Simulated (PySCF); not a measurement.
# wB97X-V/SBKJC (core potential) run of H2Se (SMILES [SeH2])

What is the vertical ionisation energy of H2Se at wB97X-V/SBKJC (core potential)? Input form: a Python script.

The calculation is run with PySCF 2.14.0.

9 further runs of the same task are left out: 9 set aside as unsound or not needed.

**Measured values to compare with.**

From NIST CCCBDB, for the gas: dipole moment 0.63 D.

How close the calculation comes is told below.

## 1. The molecule

H2Se: 3 atoms, total charge 0, spin state singlet. SMILES: `[SeH2]`. The coordinates come from a PBE0-D4/def2-TZVP relaxation.

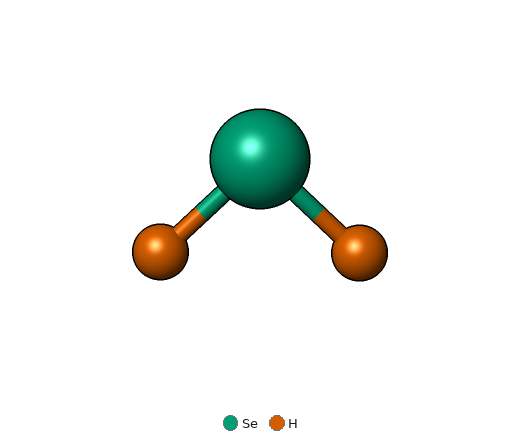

Viewed from a chosen angle; selenium teal, hydrogen orange.

## 2. A single-point energy at wB97X-V/SBKJC (core potential)

File run.py:

```python
from pyscf import gto, dft

mol = gto.M(
    atom='''
Se     1.059494    -0.519108     0.529482
H      0.085850     2.063354     0.271894
H     -1.145344    -1.544265    -0.801357
''',
    basis='sbkjc',
    unit='bohr',
    max_memory=1860,
    charge=0,
    verbose=4,
    ecp={'Se': 'sbkjc'},
)

mf = dft.RKS(mol, xc='wb97x-v')
mf.conv_tol = 1e-10
mf.grids.level = 5
mf.nlcgrids.level = 1
mf.kernel()
if not mf.converged:
    mf = mf.newton().run(mf.mo_coeff, mf.mo_occ)

etot = mf.e_tot
print('Final energy', etot)
```

The run is started by

```sh
$ OMP_NUM_THREADS=1 python run.py
```

The log of the run:

```text
PySCF version 2.14.0

[INPUT] num. atoms = 3
[INPUT] num. electrons = 8
[INPUT] charge = 0
[INPUT] spin (= nelec alpha-beta = 2S) = 0
[INPUT] symmetry False subgroup None
[INPUT] Mole.unit = bohr
[INPUT] Symbol           X                Y                Z      unit          X                Y                Z       unit  Magmom
[INPUT]  1 Se     0.560660079906  -0.274700123606   0.280189807992 AA    1.059494000000  -0.519108000000   0.529482000000 Bohr   0.0
[INPUT]  2 H      0.045429863557   1.091879914861   0.143880108586 AA    0.085850000000   2.063354000000   0.271894000000 Bohr   0.0
[INPUT]  3 H     -0.606089943464  -0.817189845621  -0.424059862211 AA   -1.145344000000  -1.544265000000  -0.801357000000 Bohr   0.0

nuclear repulsion = 4.58168106925647
number of shells = 8
number of NR pGTOs = 26
number of NR cGTOs = 12
basis = sbkjc
ecp = {'Se': 'sbkjc'}

******** <class 'pyscf.dft.rks.RKS'> ********
method = RKS
initial guess = minao
damping factor = 0
level_shift factor = 0
DIIS = <class 'pyscf.scf.diis.CDIIS'>
diis_start_cycle = 1
diis_space = 8
diis_damp = 0
SCF conv_tol = 1e-10
SCF conv_tol_grad = None
SCF max_cycles = 50
direct_scf = True
direct_scf_tol = 1e-13
XC library pyscf.dft.libxc version 7.0.0
    S. Lehtola, C. Steigemann, M. J.T. Oliveira, and M. A.L. Marques.,  SoftwareX 7, 1–5 (2018)
XC functionals = wb97x-v
    N. Mardirossian and M. Head-Gordon.,  Phys. Chem. Chem. Phys. 16, 9904-9924 (2014)
radial grids:
    Treutler-Ahlrichs [JCP 102, 346 (1995); DOI:10.1063/1.469408] (M4) radial grids

becke partition: Becke, JCP 88, 2547 (1988); DOI:10.1063/1.454033
pruning grids: <function nwchem_prune>
grids dens level: 5
symmetrized grids: False
atomic radii adjust function: <function treutler_atomic_radii_adjust>
** Following is NLC and NLC Grids **
NLC functional = wb97x-v
radial grids:
    Treutler-Ahlrichs [JCP 102, 346 (1995); DOI:10.1063/1.469408] (M4) radial grids

becke partition: Becke, JCP 88, 2547 (1988); DOI:10.1063/1.454033
pruning grids: <function nwchem_prune>
grids dens level: 1
symmetrized grids: False
atomic radii adjust function: <function treutler_atomic_radii_adjust>
small_rho_cutoff = 0
Set gradient conv threshold to 1e-05
Initial guess from minao.
tot grids = 91816
tot grids = 12280
init E= -9.98085307687187
  HOMO = -0.195500050276619  LUMO = 0.10998890713598  gap/eV = 8.31278
cycle= 1 E= -10.4963861467683  delta_E= -0.516  |g|= 0.11  |ddm|= 1.82
  HOMO = -0.353102651194037  LUMO = 0.0917437729711965  gap/eV = 12.10489
cycle= 2 E= -10.5031686198548  delta_E= -0.00678  |g|= 0.0129  |ddm|= 0.238
  HOMO = -0.348238016423579  LUMO = 0.100861919976459  gap/eV = 12.22063
cycle= 3 E= -10.5032491063096  delta_E= -8.05e-05  |g|= 0.00299  |ddm|= 0.0317
  HOMO = -0.346072295247876  LUMO = 0.101943051867881  gap/eV = 12.19112
cycle= 4 E= -10.503254830796  delta_E= -5.72e-06  |g|= 0.000859  |ddm|= 0.00825
  HOMO = -0.346454027485941  LUMO = 0.101784475137552  gap/eV = 12.19719
cycle= 5 E= -10.503255266376  delta_E= -4.36e-07  |g|= 8.13e-05  |ddm|= 0.00223
  HOMO = -0.346447684861581  LUMO = 0.101796399470604  gap/eV = 12.19734
cycle= 6 E= -10.503255273283  delta_E= -6.91e-09  |g|= 8.93e-06  |ddm|= 0.000336
  HOMO = -0.346448113287701  LUMO = 0.101794713507892  gap/eV = 12.19731
cycle= 7 E= -10.5032552733513  delta_E= -6.84e-11  |g|= 2.08e-07  |ddm|= 3.83e-05
  HOMO = -0.346448182050573  LUMO = 0.101794683905316  gap/eV = 12.19731
Extra cycle  E= -10.5032552733513  delta_E= -2.49e-14  |g|= 4.66e-08  |ddm|= 4.74e-07
converged SCF energy = -10.5032552733513
Final energy -10.503255273351334
```

Run time: 5.1 s. Hardware: 1 thread of AMD EPYC 9R45 (Zen 5), shared host; peak memory 0.15 GiB.

## 3. The doublet cation, same level

File job.py:

```python
from pyscf import gto, dft

molecule = gto.M(
    atom='''
Se     1.059494    -0.519108     0.529482
H      0.085850     2.063354     0.271894
H     -1.145344    -1.544265    -0.801357
''',
    ecp={'Se': 'sbkjc'},
    max_memory=1860,
    spin=1,
    charge=1,
    unit='bohr',
    basis='sbkjc',
    verbose=3,
)

mf = dft.UKS(molecule)
mf.xc = 'wb97x-v'
mf.nlcgrids.level = 1
mf.conv_tol = 1e-10
mf.grids.level = 5
mf.kernel()
if not mf.converged:
    mf = mf.newton().run(mf.mo_coeff, mf.mo_occ)

e_final = mf.e_tot
print('E(%s) = %.9f' % ('WB97X-V', e_final))
```

The run is started by

```sh
$ OMP_NUM_THREADS=1 python job.py
```

The log of the run:

```text
converged SCF energy = -10.1382455067615  <S^2> = 0.75178038  2S+1 = 2.0017796
E(WB97X-V) = -10.138245507
```

Run time: 6.9 s. Hardware: 1 thread of AMD EPYC 9R45 (Zen 5), shared host; peak memory 0.16 GiB.

## 4. Results

At wB97X-V/SBKJC (core potential):

```
                                          quantity         value
                        singlet H2Se: total energy  -10.50326 Eh
                       singlet H2Se: dipole moment        1.81 D
                         singlet H2Se: HOMO energy      -9.43 eV
                         singlet H2Se: LUMO energy       2.77 eV
                       singlet H2Se: HOMO–LUMO gap      12.20 eV
                      doublet cation: total energy  -10.13825 Eh
doublet cation: HOMO energy (highest over α and β)     -19.40 eV
 doublet cation: LUMO energy (lowest over α and β)     -10.48 eV
                              doublet cation: ⟨S²⟩         0.752
vertical ionisation energy (to the doublet cation)      9.932 eV
```

The vertical ionisation energy comes to 9.93 eV (958 kJ/mol). The negative HOMO energy of the first species, 9.43 eV, lies 0.51 eV below that difference. At wB97X-V/SBKJC: The measured dipole moment is 0.63 D (NIST CCCBDB); the computed value is 1.18 D (187 %) too high. Mulliken charges (doublet cation) run from +0.14 on H2 to +0.72 on Se1; they depend strongly on the basis.
